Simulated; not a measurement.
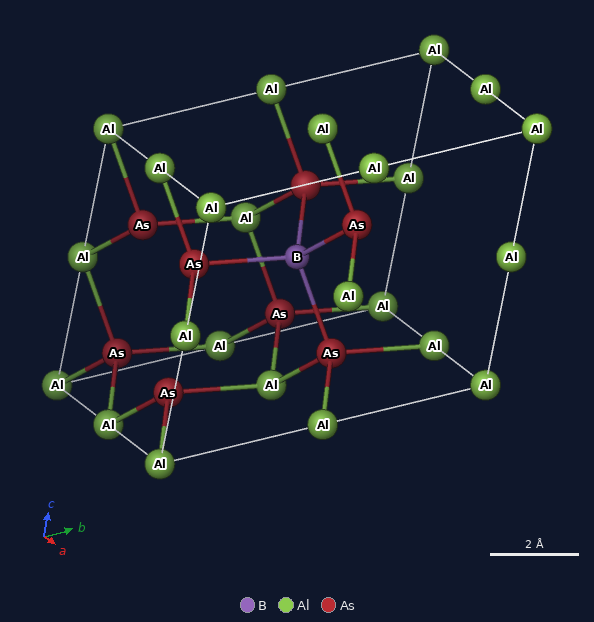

The starting structure (ball-and-stick view of the cell of the calculation, seen slightly off an axis).

## Geometry relaxation, with input and output: Al6BAs8 (part 1 of 3)

- system: Al6BAs8 (defect cell, 15 atoms in the cell)
- method: DFT PBEsol, scalar-relativistic, plane waves, PAW, no spin polarisation

The structure derives from a Materials Project entry. It belongs to a series of runs on one base structure; here: B after trading places with the vacancy, charge +0, atoms relaxed.

**Input**
```yaml
crystal:
  lattice:
    - [0.0, 5.675801601, -5.675801601]
    - [5.675801601, 5.675801601, 0.0]
    - [5.675801601, 0.0, -5.675801601]
  atoms:
    - { symbol: B, position: [0.5, -0.5, 0.5] }
    - { symbol: Al, position: [0.0, 0.0, 0.5] }
    - { symbol: Al, position: [0.0, 0.5, 0.5] }
    - { symbol: Al, position: [0.5, 0.0, 0.0] }
    - { symbol: Al, position: [0.5, 0.5, 0.0] }
    - { symbol: Al, position: [0.0, 0.0, 0.0] }
    - { symbol: Al, position: [0.0, 0.5, 0.0] }
    - { symbol: As, position: [0.125, 0.125, 0.125] }
    - { symbol: As, position: [0.125, 0.625, 0.125] }
    - { symbol: As, position: [0.625, 0.125, 0.125] }
    - { symbol: As, position: [0.625, 0.625, 0.125] }
    - { symbol: As, position: [0.125, 0.125, 0.625] }
    - { symbol: As, position: [0.125, 0.625, 0.625] }
    - { symbol: As, position: [0.625, 0.125, 0.625] }
    - { symbol: As, position: [0.625, 0.625, 0.625] }
basis:
  ecutwfc: 420
  xc_grid: 2
kpoints:
  mp_grid: { grid: [2, 2, 2], shift: [0.0, 0.0, 0.0] }
hamiltonian:
  xc: pbesol
scf:
  occupations: { method: gaussian, width: 0.02 }
output:
  forces: true
  stress: false
  eigenvalues: true
relax:
  adjacent_minimum: "off"
  f_tol: 0.02
  max_steps: 60
```

Run on 4 threads of Intel Xeon @ 2.50GHz (Skylake/Cascade Lake), 189 GiB of memory available, shared host.

Launched with:
```bash
dft run input.yaml --threads 4 --pin off --max-ram 10240MiB --backend cpu --events-out ev --progress --plain --runs-dir out
```

**The program's output**
```
Engine: dft, x86_64-unknown-linux-gnu
Pseudopotentials: kind: paw
Pseudopotential: B, paw, valence charge 3, recommended cutoff 420 eV (normal), B.paw
Pseudopotential: Al, paw, valence charge 3, recommended cutoff 420 eV (normal), Al.paw
Pseudopotential: As, paw, valence charge 15, recommended cutoff 420 eV (normal), As.paw
Functional definition: PBEsol
  exchange = pbesol_x
  correlation = pbesol_c
Crystal: 15 atoms, lattice volume = 365.689 Å³
Basis set: ecut = 420 eV, 7119 PW (Γ), exchange–correlation on 108×108×108 points (8 copies of the dense FFT grid, shifted against one another)
Bands: 86, of which v1, the nominal top of the filled ones, is band 71 counted from 1 (70 counted from 0)
Symmetry: 4 space group operations
Space group: Imm2 (ITA 44), of the structure as read, at distance tolerance 7.2e-5 Å
k-points: 5 of 8
Non-local potential: B, projectors of the file, l = 0: 2, l = 1: 2, l = 2: 1
Non-local potential: Al, projectors of the file, l = 0: 2, l = 1: 2, l = 2: 1
Non-local potential: As, projectors of the file, l = 0: 2, l = 1: 2, l = 2: 3, l = 3: 1
PAW form: soft (Blöchl's): semilocal exchange-correlation on the pseudo side does not see the compensation charge
PAW frozen core: B, regenerated for the run's functional, and the local potential with it (the file was generated under x = pbe(κ = 0.804, μ = 0.2195149727645171), c = pbe(β = 0.06672455060314922))
PAW frozen core: Al, regenerated for the run's functional, and the local potential with it (the file was generated under x = pbe(κ = 0.804, μ = 0.2195149727645171), c = pbe(β = 0.06672455060314922))
PAW frozen core: As, regenerated for the run's functional, and the local potential with it (the file was generated under x = pbe(κ = 0.804, μ = 0.2195149727645171), c = pbe(β = 0.06672455060314922))
PAW one-centre angular grid: B, 110 points (default); XC on 64 Gauss nodes
PAW one-centre angular grid: Al, 110 points (default); XC on 64 Gauss nodes
PAW one-centre angular grid: As, 590 points (default); XC on 64 Gauss nodes
Initial density: superposition of atomic densities (neutral atoms: chi_scale 0, normalization atom), corrected by the library's trained network
Initial wavefunctions: pseudopotential atomic-orbital guess
Functional: x = pbesol(κ = 0.804, μ = 0.12345679012345678), c = pbesol(β = 0.046)
SCF iter   1: F=—  HF=-41803.567535 eV  |F-HF|=—  |Δ(HF+E_count)|=         —  Δρ=3.06e-3  dr2=6.28e-2  ethr=1.77e-3  ⟨swp⟩=6.6  Hψ=1695  notcnv=0  defer=8
preconditioner: auto → LDOS  [insulator: Δε(μ)=0.129 eV  Ē_g=7.974 eV  σ=0.020 eV  W_gap=0.50  n_scr=64 (ndim 8)  ℏωp=15.2 eV  f_vac=0.012  D(μ)=14.11/eV (n_scr^D=112)  ε∞_Penn≈4.6  β→1.0]
SCF iter   2: F=—  HF=-41803.554515 eV  |F-HF|=—  |Δ(HF+E_count)|=   1.30e-2  Δρ=2.12e-3  dr2=3.79e-2  ethr=4.45e-5  ⟨swp⟩=3.0  Hψ=715  notcnv=0  defer=42
SCF iter   3: F=—  HF=-41803.547076 eV  |F-HF|=—  |Δ(HF+E_count)|=   7.44e-3  Δρ=6.22e-4  dr2=3.73e-3  ethr=2.69e-5  ⟨swp⟩=3.0  Hψ=573  notcnv=0  defer=42
SCF iter   4: F=—  HF=-41803.546320 eV  |F-HF|=—  |Δ(HF+E_count)|=   7.56e-4  Δρ=2.81e-4  dr2=7.67e-4  ethr=2.65e-6  ⟨swp⟩=2.2  Hψ=516  notcnv=0  defer=42
SCF iter   5: F=—  HF=-41803.546258 eV  |F-HF|=—  |Δ(HF+E_count)|=   6.18e-5  Δρ=1.92e-4  dr2=3.95e-4  ethr=5.44e-7  ⟨swp⟩=2.0  Hψ=504  notcnv=0  defer=42
SCF iter   6: F=—  HF=-41803.546217 eV  |F-HF|=—  |Δ(HF+E_count)|=   4.18e-5  Δρ=1.29e-4  dr2=1.98e-4  ethr=2.80e-7  ⟨swp⟩=2.0  Hψ=487  notcnv=0  defer=42
SCF iter   7: F=—  HF=-41803.546184 eV  |F-HF|=—  |Δ(HF+E_count)|=   3.31e-5  Δρ=7.39e-5  dr2=5.64e-5  ethr=1.40e-7  ⟨swp⟩=2.0  Hψ=492  notcnv=0  defer=42
SCF iter   8: F=-41803.546169 eV  HF=-41803.546175 eV  |F-HF|=5.27e-6  |Δ(HF+E_count)|=   8.79e-6  Δρ=2.80e-5  dr2=8.19e-6  ethr=7.09e-9  ⟨swp⟩=10.6  Hψ=1976  notcnv=0
SCF 1 converged in 8 iterations: F = -41803.546169 eV  dr2 = 8.19e-6
  greatest PAW one-centre occupation: 0.999 electrons in one spin orbital (limit 2), on the As atom at site 14 (counted from 0), in its partial waves of l = 2
relax step   1: F+E_penalty+E_count = -41803.54616944 eV  Δ(F+E_penalty+E_count) = +0.000e0 eV  max|allowed force component| = 1.202e0 eV/Å  Δτ_max = 0.0000 Å  (8 SCF iters, dr2 threshold 1.00e-5 eV, accepted)
Initial density: handed on by an earlier stage of this run
Initial wavefunctions: those handed on with the density
iter 1 solved again at ethr=2.80e-4 eV; its pass at ethr=3.10e-3 eV (dr2=3.95e-1 eV) is discarded
SCF iter   1: F=—  HF=-41804.550869 eV  |F-HF|=—  |Δ(HF+E_count)|=         —  Δρ=8.44e-3  dr2=3.99e-1  ethr=2.80e-4  ⟨swp⟩=2.0  Hψ=1487  notcnv=0  defer=38
preconditioner: auto → LDOS  [insulator: Δε(μ)=0.177 eV  Ē_g=7.993 eV  σ=0.020 eV  W_gap=0.50  n_scr=64 (ndim 8)  ℏωp=15.2 eV  f_vac=0.013  D(μ)=14.13/eV (n_scr^D=112)  ε∞_Penn≈4.6  β→1.0]
SCF iter   2: F=—  HF=-41804.534687 eV  |F-HF|=—  |Δ(HF+E_count)|=   1.62e-2  Δρ=5.09e-3  dr2=3.26e-1  ethr=2.80e-4  ⟨swp⟩=4.6  Hψ=639  notcnv=0  defer=38
SCF iter   3: F=—  HF=-41804.469454 eV  |F-HF|=—  |Δ(HF+E_count)|=   6.52e-2  Δρ=1.31e-3  dr2=2.10e-2  ethr=2.31e-4  ⟨swp⟩=3.0  Hψ=646  notcnv=0  defer=39
SCF iter   4: F=—  HF=-41804.465910 eV  |F-HF|=—  |Δ(HF+E_count)|=   3.54e-3  Δρ=6.17e-4  dr2=4.78e-3  ethr=1.49e-5  ⟨swp⟩=3.0  Hψ=595  notcnv=0  defer=40
SCF iter   5: F=—  HF=-41804.465497 eV  |F-HF|=—  |Δ(HF+E_count)|=   4.12e-4  Δρ=4.48e-4  dr2=2.73e-3  ethr=3.39e-6  ⟨swp⟩=2.0  Hψ=505  notcnv=0  defer=40
SCF iter   6: F=—  HF=-41804.465150 eV  |F-HF|=—  |Δ(HF+E_count)|=   3.47e-4  Δρ=3.01e-4  dr2=1.13e-3  ethr=1.94e-6  ⟨swp⟩=2.0  Hψ=490  notcnv=0  defer=40
SCF iter   7: F=—  HF=-41804.464955 eV  |F-HF|=—  |Δ(HF+E_count)|=   1.95e-4  Δρ=1.55e-4  dr2=2.58e-4  ethr=7.99e-7  ⟨swp⟩=2.0  Hψ=487  notcnv=0  defer=40
SCF iter   8: F=-41804.464883 eV  HF=-41804.464916 eV  |F-HF|=3.34e-5  |Δ(HF+E_count)|=   3.87e-5  Δρ=8.31e-5  dr2=5.45e-5  ethr=6.41e-8  ⟨swp⟩=10.6  Hψ=1899  notcnv=0
SCF 2 converged in 8 iterations: F = -41804.464883 eV  dr2 = 5.45e-5
  greatest PAW one-centre occupation: 0.999 electrons in one spin orbital (limit 2), on the As atom at site 13 (counted from 0), in its partial waves of l = 2
relax step   2: F+E_penalty+E_count = -41804.46488305 eV  Δ(F+E_penalty+E_count) = -9.187e-1 eV  max|allowed force component| = 5.470e-1 eV/Å  Δτ_max = 0.1948 Å  (8 SCF iters, dr2 threshold 9.03e-5 eV, accepted)
SCF iter   1: F=—  HF=-41804.760774 eV  |F-HF|=—  |Δ(HF+E_count)|=         —  Δρ=8.50e-3  dr2=4.37e-1  ethr=2.19e-3  ⟨swp⟩=4.2  Hψ=988  notcnv=0  defer=15
preconditioner: auto → LDOS  [insulator: Δε(μ)=0.052 eV  Ē_g=8.020 eV  σ=0.020 eV  W_gap=0.64  n_scr=64 (ndim 8)  ℏωp=15.2 eV  f_vac=0.022  D(μ)=19.23/eV (n_scr^D=168)  ε∞_Penn≈4.6  β→1.0]
SCF iter   2: F=—  HF=-41804.691208 eV  |F-HF|=—  |Δ(HF+E_count)|=   6.96e-2  Δρ=4.08e-3  dr2=7.92e-2  ethr=3.10e-4  ⟨swp⟩=3.0  Hψ=696  notcnv=0  defer=37
SCF iter   3: F=—  HF=-41804.685336 eV  |F-HF|=—  |Δ(HF+E_count)|=   5.87e-3  Δρ=2.50e-3  dr2=6.77e-2  ethr=5.62e-5  ⟨swp⟩=3.2  Hψ=608  notcnv=0  defer=37
SCF iter   4: F=—  HF=-41804.681055 eV  |F-HF|=—  |Δ(HF+E_count)|=   4.28e-3  Δρ=1.61e-3  dr2=2.88e-2  ethr=4.80e-5  ⟨swp⟩=2.4  Hψ=421  notcnv=0  defer=37
SCF iter   5: F=—  HF=-41804.678303 eV  |F-HF|=—  |Δ(HF+E_count)|=   2.75e-3  Δρ=8.39e-4  dr2=8.72e-3  ethr=2.04e-5  ⟨swp⟩=3.0  Hψ=546  notcnv=0  defer=37
SCF iter   6: F=—  HF=-41804.677248 eV  |F-HF|=—  |Δ(HF+E_count)|=   1.05e-3  Δρ=4.76e-4  dr2=2.79e-3  ethr=6.18e-6  ⟨swp⟩=2.0  Hψ=469  notcnv=0  defer=37
SCF iter   7: F=—  HF=-41804.677088 eV  |F-HF|=—  |Δ(HF+E_count)|=   1.60e-4  Δρ=3.01e-4  dr2=1.13e-3  ethr=1.98e-6  ⟨swp⟩=1.0  Hψ=393  notcnv=0  defer=37
SCF iter   8: F=—  HF=-41804.676983 eV  |F-HF|=—  |Δ(HF+E_count)|=   1.05e-4  Δρ=1.25e-4  dr2=1.67e-4  ethr=7.98e-7  ⟨swp⟩=2.0  Hψ=419  notcnv=0  defer=37
SCF iter   9: F=—  HF=-41804.676963 eV  |F-HF|=—  |Δ(HF+E_count)|=   1.99e-5  Δρ=4.43e-5  dr2=1.97e-5  ethr=1.19e-7  ⟨swp⟩=2.0  Hψ=506  notcnv=0  defer=37
SCF iter  10: F=-41804.676960 eV  HF=-41804.676961 eV  |F-HF|=1.08e-6  |Δ(HF+E_count)|=   2.37e-6  Δρ=1.81e-5  dr2=2.39e-6  ethr=1.33e-8  ⟨swp⟩=11.8  Hψ=1820  notcnv=0
SCF 3 converged in 10 iterations: F = -41804.676960 eV  dr2 = 2.39e-6
relax step   3: F+E_penalty+E_count = -41804.67695999 eV  Δ(F+E_penalty+E_count) = -2.121e-1 eV  max|allowed force component| = 2.628e-1 eV/Å  Δτ_max = 0.1946 Å  (10 SCF iters, dr2 threshold 1.87e-5 eV, accepted)
iter 1 solved again at ethr=1.22e-4 eV; its pass at ethr=3.10e-3 eV (dr2=1.72e-1 eV) is discarded
SCF iter   1: F=—  HF=-41805.097048 eV  |F-HF|=—  |Δ(HF+E_count)|=         —  Δρ=7.25e-3  dr2=1.73e-1  ethr=1.22e-4  ⟨swp⟩=2.0  Hψ=1540  notcnv=0  defer=40
preconditioner: auto → Resta (q_TF=auto, 2.328 Å⁻¹)  ε∞=4.6  [insulator: Δε(μ)=0.157 eV  Ē_g=8.040 eV  σ=0.020 eV  W_gap=1.00  n_scr=64 (ndim 8)  ℏωp=15.2 eV  f_vac=0.028  D(μ)=0.00/eV (n_scr^D=0)  ε∞_Penn≈4.6]
SCF iter   2: F=—  HF=-41805.066119 eV  |F-HF|=—  |Δ(HF+E_count)|=   3.09e-2  Δρ=3.85e-3  dr2=4.39e-2  ethr=1.22e-4  ⟨swp⟩=3.0  Hψ=507  notcnv=0  defer=40
SCF iter   3: F=—  HF=-41805.058559 eV  |F-HF|=—  |Δ(HF+E_count)|=   7.56e-3  Δρ=6.22e-4  dr2=2.05e-3  ethr=3.11e-5  ⟨swp⟩=3.0  Hψ=586  notcnv=0  defer=41
SCF iter   4: F=—  HF=-41805.058156 eV  |F-HF|=—  |Δ(HF+E_count)|=   4.03e-4  Δρ=2.13e-4  dr2=2.68e-4  ethr=1.45e-6  ⟨swp⟩=2.0  Hψ=758  notcnv=0  defer=42
SCF iter   5: F=—  HF=-41805.058122 eV  |F-HF|=—  |Δ(HF+E_count)|=   3.37e-5  Δρ=8.96e-5  dr2=5.05e-5  ethr=1.90e-7  ⟨swp⟩=2.0  Hψ=739  notcnv=0  defer=42
SCF iter   6: F=-41805.058140 eV  HF=-41805.058138 eV  |F-HF|=1.31e-6  |Δ(HF+E_count)|=   1.62e-5  Δρ=3.19e-5  dr2=8.17e-6  ethr=1.01e-8  ⟨swp⟩=11.6  Hψ=1846  notcnv=0
SCF 4 converged in 6 iterations: F = -41805.058140 eV  dr2 = 8.17e-6
relax step   4: F+E_penalty+E_count = -41805.05813967 eV  Δ(F+E_penalty+E_count) = -3.812e-1 eV  max|allowed force component| = 5.631e-1 eV/Å  Δτ_max = 0.1855 Å  (6 SCF iters, dr2 threshold 1.43e-5 eV, accepted)
SCF iter   1: F=—  HF=-41805.458914 eV  |F-HF|=—  |Δ(HF+E_count)|=         —  Δρ=5.07e-3  dr2=6.17e-2  ethr=8.09e-4  ⟨swp⟩=4.2  Hψ=1075  notcnv=0  defer=30
preconditioner: auto → Resta (q_TF=auto, 2.328 Å⁻¹)  ε∞=4.5  [insulator: Δε(μ)=0.384 eV  Ē_g=8.090 eV  σ=0.020 eV  W_gap=1.00  n_scr=64 (ndim 8)  ℏωp=15.2 eV  f_vac=0.036  D(μ)=0.00/eV (n_scr^D=0)  ε∞_Penn≈4.5]
SCF iter   2: F=—  HF=-41805.448516 eV  |F-HF|=—  |Δ(HF+E_count)|=   1.04e-2  Δρ=2.64e-3  dr2=1.51e-2  ethr=4.38e-5  ⟨swp⟩=3.0  Hψ=562  notcnv=0  defer=45
SCF iter   3: F=—  HF=-41805.446696 eV  |F-HF|=—  |Δ(HF+E_count)|=   1.82e-3  Δρ=4.01e-4  dr2=6.16e-4  ethr=1.07e-5  ⟨swp⟩=2.0  Hψ=769  notcnv=0  defer=45
SCF iter   4: F=—  HF=-41805.446629 eV  |F-HF|=—  |Δ(HF+E_count)|=   6.74e-5  Δρ=1.26e-4  dr2=7.19e-5  ethr=5.19e-8  ⟨swp⟩=10.8  Hψ=2237  notcnv=0
SCF iter   5: F=-41805.446629 eV  HF=-41805.446632 eV  |F-HF|=2.51e-6  |Δ(HF+E_count)|=   2.68e-6  Δρ=4.17e-5  dr2=1.13e-5  ethr=5.10e-8  ⟨swp⟩=6.8  Hψ=1678  notcnv=0
SCF 5 converged in 5 iterations: F = -41805.446629 eV  dr2 = 1.13e-5
relax step   5: F+E_penalty+E_count = -41805.44662910 eV  Δ(F+E_penalty+E_count) = -3.885e-1 eV  max|allowed force component| = 6.050e-1 eV/Å  Δτ_max = 0.1933 Å  (5 SCF iters, dr2 threshold 7.32e-5 eV, accepted)
SCF iter   1: F=—  HF=-41805.379394 eV  |F-HF|=—  |Δ(HF+E_count)|=         —  Δρ=5.55e-3  dr2=7.83e-2  ethr=5.01e-4  ⟨swp⟩=5.0  Hψ=1386  notcnv=0  defer=29
preconditioner: auto → Resta (q_TF=auto, 2.328 Å⁻¹)  ε∞=4.5  [insulator: Δε(μ)=0.428 eV  Ē_g=8.162 eV  σ=0.020 eV  W_gap=1.00  n_scr=64 (ndim 8)  ℏωp=15.2 eV  f_vac=0.047  D(μ)=0.00/eV (n_scr^D=0)  ε∞_Penn≈4.5]
SCF iter   2: F=—  HF=-41805.368029 eV  |F-HF|=—  |Δ(HF+E_count)|=   1.14e-2  Δρ=2.95e-3  dr2=1.97e-2  ethr=5.55e-5  ⟨swp⟩=3.0  Hψ=589  notcnv=0  defer=37
SCF iter   3: F=—  HF=-41805.366180 eV  |F-HF|=—  |Δ(HF+E_count)|=   1.85e-3  Δρ=4.85e-4  dr2=9.42e-4  ethr=1.39e-5  ⟨swp⟩=2.0  Hψ=785  notcnv=0  defer=37
SCF iter   4: F=—  HF=-41805.365664 eV  |F-HF|=—  |Δ(HF+E_count)|=   5.17e-4  Δρ=1.82e-4  dr2=1.60e-4  ethr=6.68e-7  ⟨swp⟩=2.0  Hψ=744  notcnv=0  defer=37
SCF iter   5: F=-41805.365695 eV  HF=-41805.365688 eV  |F-HF|=6.80e-6  |Δ(HF+E_count)|=   2.43e-5  Δρ=5.35e-5  dr2=1.45e-5  ethr=7.09e-8  ⟨swp⟩=9.2  Hψ=1988  notcnv=0
SCF 6 converged in 5 iterations: F = -41805.365695 eV  dr2 = 1.45e-5
relax step   6: F+E_penalty+E_count = -41805.36569474 eV  Δ(F+E_penalty+E_count) = +8.093e-2 eV  max|allowed force component| = 1.544e0 eV/Å  Δτ_max = 0.1988 Å  (5 SCF iters, dr2 threshold 1.00e-4 eV, rejected (line search))
```

Timing: the PBEsol relaxation behind this (15 atoms in its input) needed 67 s of wall time on 4 threads of Intel Xeon at 2.5 GHz (Skylake/Cascade Lake). The machine was shared with other jobs. The program was a development build.
